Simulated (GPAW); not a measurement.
# Light absorbed by a sheet of SnI₂

A sheet of SnI₂, a = 4.578 Å in the plane. Its cell was built from a single layer of GeI₂, with all Ge replaced by Sn. The run used PBE in GPAW, with local fields in the random-phase approximation (RPA), on a mesh of 18 × 18 × 1 k-points, with Lorentzian lines of 0.30 eV full width, widened afterwards by a Gaussian of 0.26 eV to dampen the ripples of the k-mesh. The curve is for a free sheet in a vacuum, with light falling on it at a right angle.

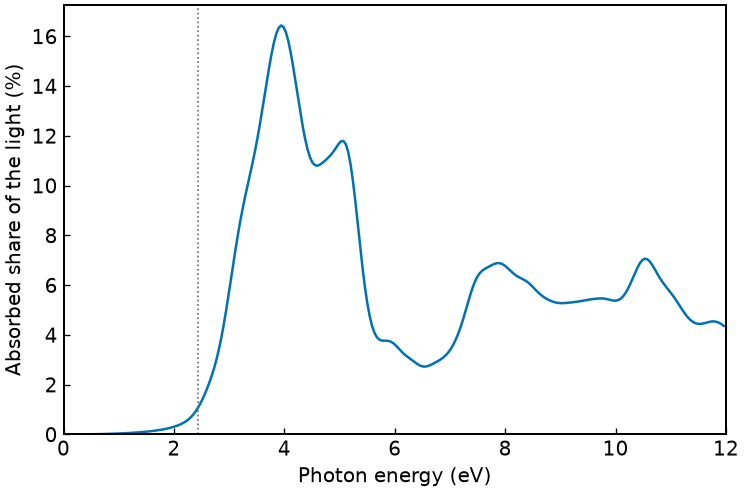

The dotted line marks the smallest vertical gap on the mesh, 2.43 eV. In the range drawn absorption is strongest at 3.9 eV, where the sheet takes up 16.4 % of the light. At 3 eV it absorbs 5.8 %.

Small bumps, above all near the onset, can be left over from the k-mesh. The attraction between electron and hole, which binds excitons especially strongly in sheets, is left out. The smallest gap of all, 2.05 eV on the mesh, is indirect; the weak absorption that sets in there needs phonons and is missing here. Two errors of the gap work against each other: PBE as a rule makes it too small, and leaving out spin–orbit coupling, which is sizeable for I and Sn, as a rule makes it too large. Whether the sheet is stable in this form isn't tested.

Values given without a source come from calculations.

Measured cost of this study's runs, whether or not they are used above (GPAW, PBE, SnI2, 3 atoms, cutoff 400 eV), all on 1 thread of Arm Neoverse V1, shared host:

| run | k-mesh | local-field cutoff | wall time |
| --- | --- | --- | --- |
| SCF | 6×6×1 | – | 15 s |
| states at fixed density | 18×18×1 | – | 11 min |
| dielectric function | 18×18×1 | 50 eV | 2 min |

Each time is that of one step. Some steps read the files of earlier runs, which need not all be listed here.
